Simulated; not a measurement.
# Magnetic order in a calculation of EuNiSi₃

EuNiSi₃ (space group I4mm, No. 107). Collinear spins, PBEsol+U. Red arrows stand for moments up, blue ones for moments down; the arrows' direction in space is only a way to draw them. Other atoms are drawn small. Thin lines mark a cell that repeats in the calculation.

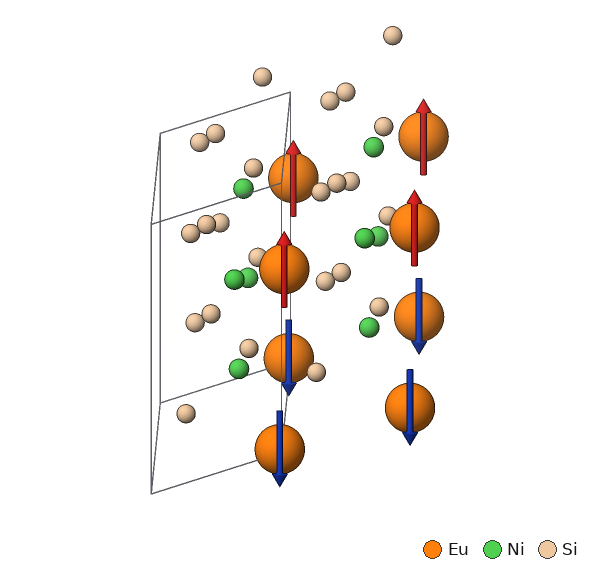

The Eu atoms carry 6.82 μB each, as the program attributes them to the atoms. Counted once each, as many moments point up as down, so the order is antiferromagnetic; the picture shows some atoms more than once. Seen from any one Eu atom, of the 4 Eu at 4.13 Å, 2 are parallel and 2 antiparallel; of the 8 Eu at 5.61 Å, 4 are parallel and 4 antiparallel; all four Eu at 5.84 Å are antiparallel. Whether this order is the lowest in energy takes runs of other orders to tell.

Cost of the run (SCF, PBEsol+U, spin-polarised, EuSi3Ni, 10 atoms, k-mesh 14×7×14, cutoff 420 eV): 3.8 min of wall time on 4 threads of Intel Xeon Platinum 8488C (Sapphire Rapids), shared host.
